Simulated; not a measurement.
# NbW: energies, forces and stress near the listed structure, part 2 of 2

Aim: see how energy, forces, stress and gap of NbW answer to further strains and shifts, swapped elements, distortions that keep the symmetry, other functionals. Nothing is relaxed unless a step says so.

DFT PBEsol, scalar-relativistic, plane waves, PAW. Earlier steps stand in the parts before.

## 6. A distortion that keeps the symmetry

The change: strain xx, yy, zz, yz, xz, xy = -1.7, -2.1, +1.1, +0.0, +0.0, +0.0 %.

File input.yaml:

```yaml
crystal:
  lattice:
    - [1.5899976499, -2.2258352226, 0.0]
    - [1.5899976499, 2.2258352226, 0.0]
    - [0.0, 0.0, 4.64912409]
  atoms:
    - { symbol: Nb, position: [0.0, 0.0, 0.0] }
    - { symbol: W, position: [0.5, 0.5, 0.5] }
basis:
  ecutwfc: 420
kpoints:
  mp_grid: { grid: [16, 16, 10] }
hamiltonian:
  xc: pbesol
scf:
  occupations: { method: gaussian, width: 0.1 }
output:
  forces: true
  stress: true
  eigenvalues: true
```

The log of the run, cut to the lines that bear on the results:

```text
Warning: RAYON_NUM_THREADS=1 ignored (pool sized by the plan → 1); use --threads N
[...]
Pseudopotentials: kind: paw
Pseudopotential: Nb, paw, valence charge 13, recommended cutoff 420 eV (normal), Nb.paw
Pseudopotential: W, paw, valence charge 14, recommended cutoff 420 eV (normal), W.paw
Functional definition: PBEsol
[...]
Crystal: 2 atoms, lattice volume = 32.907 Å³
Basis set: ecut = 420 eV, 641 PW (Γ), exchange–correlation on 40×40×64 points (8 copies of the dense FFT grid, shifted against one another)
Bands: 18, of which v1, the nominal top of the filled ones, is band 14 counted from 1 (13 counted from 0)
Symmetry: 8 space group operations
Space group: Cmmm (ITA 65), of the structure as read, at distance tolerance 3.2e-5 Å
k-points: 438 of 2560
[...]
SCF iter   1: F=—  HF=-14752.120676 eV  |F-HF|=—  |Δ(HF+E_count)|=         —  Δρ=3.65e-3  dr2=3.19e-3  ethr=1.77e-3  ⟨swp⟩=5.0  Hψ=34468  notcnv=0
[...]
the search or the solves at the SCF's close seem to have found levels that the self-consistency loop had missed (the run counts 1). By its estimate they hold under 1e-12 electrons; where the run keeps them, the occupations were computed again with them
[...]
SCF converged after 6 iterations
Free energy (F): -14752.120921 eV
[...]
E sigma→0 (E₀):  -14752.118338 eV
Entropy (-TS):   -0.005167 eV (-2.584 meV/atom)
Fermi energy:    20.259912 eV
[...]
--- Forces (eV/Å), atoms counted from 1 ---
  atom   1  Nb    -0.00000000     0.00000000     0.00000000
  atom   2  W      0.00000000     0.00000000     0.00000000
[...]
--- Stress (GPa, compression-positive) ---
        1.044553       0.000000       0.000000
        0.000000       1.902479       0.000000
        0.000000       0.000000      -3.727196
  P = ⅓ Tr σ = -0.2601 GPa (-2.601 kbar)
--- Band table (eV; the first three rows and the last of 438) ---
  k-point 0: bands = ["-53.1048", "-33.8534", "-17.4539", "-16.9794", "-16.7466", "-9.9645", "-9.3137", "-9.0361", "12.4939", "15.6653", "17.7728", "19.8927", "19.9817", "20.5055", "21.8225", "23.1100", "23.3833", "23.8042"]
[...]
```

It took 24 s on 1 thread of an Arm CPU, shared host; peak memory 0.49 GiB.

## 7. A change within the space group

Against the listed cell: strain xx, yy, zz, yz, xz, xy = +3.4, +3.1, +1.8, +0.0, +0.0, +0.0 %.

Edit input.yaml of step 6 so:

```diff
@@ -2,5 +2,5 @@
   lattice:
-    - [1.5899976499, -2.2258352226, 0.0]
-    - [1.5899976499, 2.2258352226, 0.0]
-    - [0.0, 0.0, 4.64912409]
+    - [1.6732143848, -2.3430634235, 0.0]
+    - [1.6732143848, 2.3430634235, 0.0]
+    - [0.0, 0.0, 4.6790143054]
   atoms:
```

The log of the run, cut to the lines that bear on the results:

```text
Warning: RAYON_NUM_THREADS=1 ignored (pool sized by the plan → 1); use --threads N
[...]
[... 4 set-up lines as earlier in the session ...]
[...]
Crystal: 2 atoms, lattice volume = 36.688 Å³
Basis set: ecut = 420 eV, 729 PW (Γ), exchange–correlation on 40×40×64 points (8 copies of the dense FFT grid, shifted against one another)
Bands: 18, of which v1, the nominal top of the filled ones, is band 14 counted from 1 (13 counted from 0)
[... 1 set-up line as earlier in the session ...]
Space group: Cmmm (ITA 65), of the structure as read, at distance tolerance 3.3e-5 Å
k-points: 438 of 2560
[...]
SCF iter   1: F=—  HF=-14751.836775 eV  |F-HF|=—  |Δ(HF+E_count)|=         —  Δρ=3.81e-3  dr2=9.70e-3  ethr=1.77e-3  ⟨swp⟩=5.0  Hψ=33796  notcnv=0
[...]
SCF iter   6: F=-14751.836645 eV  HF=-14751.836645 eV  |F-HF|=2.12e-8  |Δ(HF+E_count)|=   7.90e-8  Δρ=7.89e-6  dr2=2.94e-8  ethr=3.70e-10  ⟨swp⟩=6.0  Hψ=30117  notcnv=0
[...]
SCF converged after 6 iterations
Free energy (F): -14751.836645 eV
[...]
E sigma→0 (E₀):  -14751.832375 eV
Entropy (-TS):   -0.008539 eV (-4.270 meV/atom)
Fermi energy:    17.801808 eV
[...]
--- Forces (eV/Å), atoms counted from 1 ---
  atom   1  Nb    -0.00000000     0.00000000     0.00000000
  atom   2  W      0.00000000     0.00000000    -0.00000000
[...]
--- Stress (GPa, compression-positive) ---
      -23.333407       0.000000       0.000000
        0.000000     -21.882849      -0.000000
        0.000000      -0.000000     -20.996456
  P = ⅓ Tr σ = -22.0709 GPa (-220.709 kbar)
--- Band table (eV; the first three rows and the last of 438) ---
  k-point 0: bands = ["-55.7075", "-36.4415", "-19.9360", "-19.6797", "-19.5301", "-12.5204", "-12.1124", "-11.9347", "10.5339", "13.7155", "15.6957", "17.7228", "17.8155", "17.8644", "19.4255", "20.4336", "20.4604", "21.0151"]
[...]
```

It took 19 s on 1 thread of an Arm CPU, shared host; peak memory 0.5 GiB.

## 8. A change within a subgroup

The change: strain xx, yy, zz, yz, xz, xy = +3.0, +3.1, +1.6, +0.4, -0.7, +0.0 %; atoms moved by 0.06 Å root mean square, at most 0.06 Å.

File input.yaml:

```yaml
crystal:
  lattice:
    - [1.6659931658, -2.3449317704, -0.0202446956]
    - [1.6664933637, 2.3452876049, -0.0022375709]
    - [-0.0319595379, 0.0182100389, 4.6711968644]
  atoms:
    - { symbol: Nb, position: [0.0226846253, 0.0081791668, -0.0009938035] }
    - { symbol: W, position: [0.4773153747, 0.4918208332, 0.5009938035] }
basis:
  ecutwfc: 420
kpoints:
  mp_grid: { grid: [14, 14, 8] }
hamiltonian:
  xc: pbesol
scf:
  occupations: { method: gaussian, width: 0.1 }
output:
  forces: true
  stress: true
  eigenvalues: true
```

The log of the run, cut to the lines that bear on the results:

```text
Warning: RAYON_NUM_THREADS=1 ignored (pool sized by the plan → 1); use --threads N
[...]
[... 4 set-up lines as earlier in the session ...]
[...]
Crystal: 2 atoms, lattice volume = 36.503 Å³
Basis set: ecut = 420 eV, 719 PW (Γ), exchange–correlation on 40×40×64 points (8 copies of the dense FFT grid, shifted against one another)
Bands: 18, of which v1, the nominal top of the filled ones, is band 14 counted from 1 (13 counted from 0)
Symmetry: 1 space group operations
Space group: P1 (ITA 1), of the structure as read, at distance tolerance 3.3e-5 Å
k-points: 788 of 1568 (time reversal used)
[...]
SCF iter   1: F=—  HF=-14751.815822 eV  |F-HF|=—  |Δ(HF+E_count)|=         —  Δρ=4.21e-3  dr2=1.39e-2  ethr=1.77e-3  ⟨swp⟩=5.0  Hψ=60854  notcnv=0
[...]
SCF iter   7: F=-14751.815156 eV  HF=-14751.815156 eV  |F-HF|=1.50e-8  |Δ(HF+E_count)|=   1.85e-7  Δρ=7.48e-6  dr2=2.28e-8  ethr=3.70e-10  ⟨swp⟩=3.7  Hψ=54753  notcnv=0
[...]
SCF converged after 7 iterations
Free energy (F): -14751.815156 eV
[...]
E sigma→0 (E₀):  -14751.811014 eV
Entropy (-TS):   -0.008285 eV (-4.142 meV/atom)
Fermi energy:    17.912590 eV
[...]
--- Forces (eV/Å), atoms counted from 1 ---
  atom   1  Nb    -0.57383017     0.34080720     0.04353962
  atom   2  W      0.57383432    -0.34080460    -0.04364117
[...]
--- Stress (GPa, compression-positive) ---
      -21.370733       0.221354       0.447699
        0.221353     -21.341073      -0.559791
        0.447699      -0.559791     -19.419702
  P = ⅓ Tr σ = -20.7105 GPa (-207.105 kbar)
--- Band table (eV; the first three rows and the last of 788) ---
  k-point 0: bands = ["-55.5848", "-36.3281", "-19.8232", "-19.5579", "-19.4050", "-12.4063", "-11.9993", "-11.8173", "10.6255", "13.8145", "15.8364", "17.7781", "17.9307", "17.9868", "19.5599", "20.4987", "20.6068", "21.0798"]
[...]
```

Run time: 66 s. Hardware: 1 thread of an Arm CPU, shared host; peak memory 0.76 GiB.

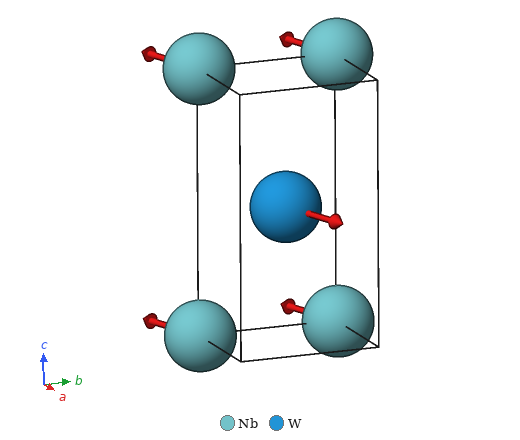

The distorted cell with the forces as red arrows; the longest stands for 0.67 eV/Å.

## 9. A distortion that keeps the symmetry

The change: strain xx, yy, zz, yz, xz, xy = +1.6, +0.1, +1.6, +0.0, +0.0, +0.0 %.

File input.yaml:

```yaml
crystal:
  lattice:
    - [1.6440683097, -2.2766507829, 0.0]
    - [1.6440683097, 2.2766507829, 0.0]
    - [0.0, 0.0, 4.6729442924]
  atoms:
    - { symbol: Nb, position: [0.0, 0.0, 0.0] }
    - { symbol: W, position: [0.5, 0.5, 0.5] }
basis:
  ecutwfc: 420
kpoints:
  mp_grid: { grid: [16, 16, 10] }
hamiltonian:
  xc: pbesol
scf:
  occupations: { method: gaussian, width: 0.1 }
output:
  forces: true
  stress: true
  eigenvalues: true
```

The log of the run, cut to the lines that bear on the results:

```text
Warning: RAYON_NUM_THREADS=1 ignored (pool sized by the plan → 1); use --threads N
[...]
[... 4 set-up lines as earlier in the session ...]
[...]
Crystal: 2 atoms, lattice volume = 34.981 Å³
Basis set: ecut = 420 eV, 693 PW (Γ), exchange–correlation on 40×40×64 points (8 copies of the dense FFT grid, shifted against one another)
Bands: 18, of which v1, the nominal top of the filled ones, is band 14 counted from 1 (13 counted from 0)
[... 2 set-up lines as earlier in the session ...]
k-points: 438 of 2560
[...]
SCF iter   1: F=—  HF=-14752.029992 eV  |F-HF|=—  |Δ(HF+E_count)|=         —  Δρ=3.74e-3  dr2=6.78e-3  ethr=1.77e-3  ⟨swp⟩=5.0  Hψ=34084  notcnv=0
[...]
SCF iter   6: F=-14752.030055 eV  HF=-14752.030055 eV  |F-HF|=8.14e-9  |Δ(HF+E_count)|=   4.66e-8  Δρ=5.99e-6  dr2=1.25e-8  ethr=3.70e-10  ⟨swp⟩=5.3  Hψ=26411  notcnv=0
[...]
SCF converged after 6 iterations
Free energy (F): -14752.030055 eV
[...]
E sigma→0 (E₀):  -14752.026620 eV
Entropy (-TS):   -0.006869 eV (-3.435 meV/atom)
Fermi energy:    18.839911 eV
[...]
--- Forces (eV/Å), atoms counted from 1 ---
  atom   1  Nb    -0.00000000     0.00000000     0.00000000
  atom   2  W      0.00000000     0.00000000     0.00000000
[...]
--- Stress (GPa, compression-positive) ---
      -15.243406       0.000000       0.000000
        0.000000     -12.262081       0.000000
        0.000000       0.000000     -13.981765
  P = ⅓ Tr σ = -13.8291 GPa (-138.291 kbar)
--- Band table (eV; the first three rows and the last of 438) ---
  k-point 0: bands = ["-54.5961", "-35.3274", "-18.8747", "-18.5297", "-18.3387", "-11.4258", "-10.9127", "-10.6875", "11.3596", "14.5341", "16.5100", "18.6234", "18.8355", "18.9333", "20.4110", "21.6562", "21.6624", "22.2996"]
[...]
```

Wall time 18 s (1 thread of an Arm CPU, shared host); peak memory 0.49 GiB.

## 10. Results

The summary covers parts 1 to 2.

```
step                                                case  energy (meV/atom)  pressure (GPa)  largest force (eV/Å)  gap on the mesh (eV)
   2                          a change within a subgroup               +0.0           -27.7                  0.31                  0.00
   3     another functional, on a distorted cell: r2SCAN                n/a             3.2                  0.00                  0.00
   5  substitution of an element, cell strained: Nb → Zr                n/a           -14.4                  0.00                  0.00
   6                a distortion that keeps the symmetry            -278.8*            -0.3                  0.00                  0.00
   7                     a change within the space group            -135.8*           -22.1                  0.00                  0.00
   8                          a change within a subgroup             -125.1           -20.7                  0.67                  0.00
   9                a distortion that keeps the symmetry            -232.9*           -13.8                  0.00                  0.00
```

Energies are counted from step 2, with the smearing taken to zero; a star marks another k mesh, which can shift energies by itself, so starred rows don't rank against the others. Other atoms or functionals have another zero of energy (n/a). A gap of 0.00 means none on the mesh at this level.

What this shows: Among the distorted cells of the listed formula and level the largest force, 0.67 eV/Å, comes in step 8, shared by 2 atoms. The pressure is -0.3 GPa in the smallest cell and -27.7 GPa in the largest; between them shape and moved atoms count too. The distorted cells of the listed formula and level show no gap on the mesh. Spin-orbit coupling is left out for W.
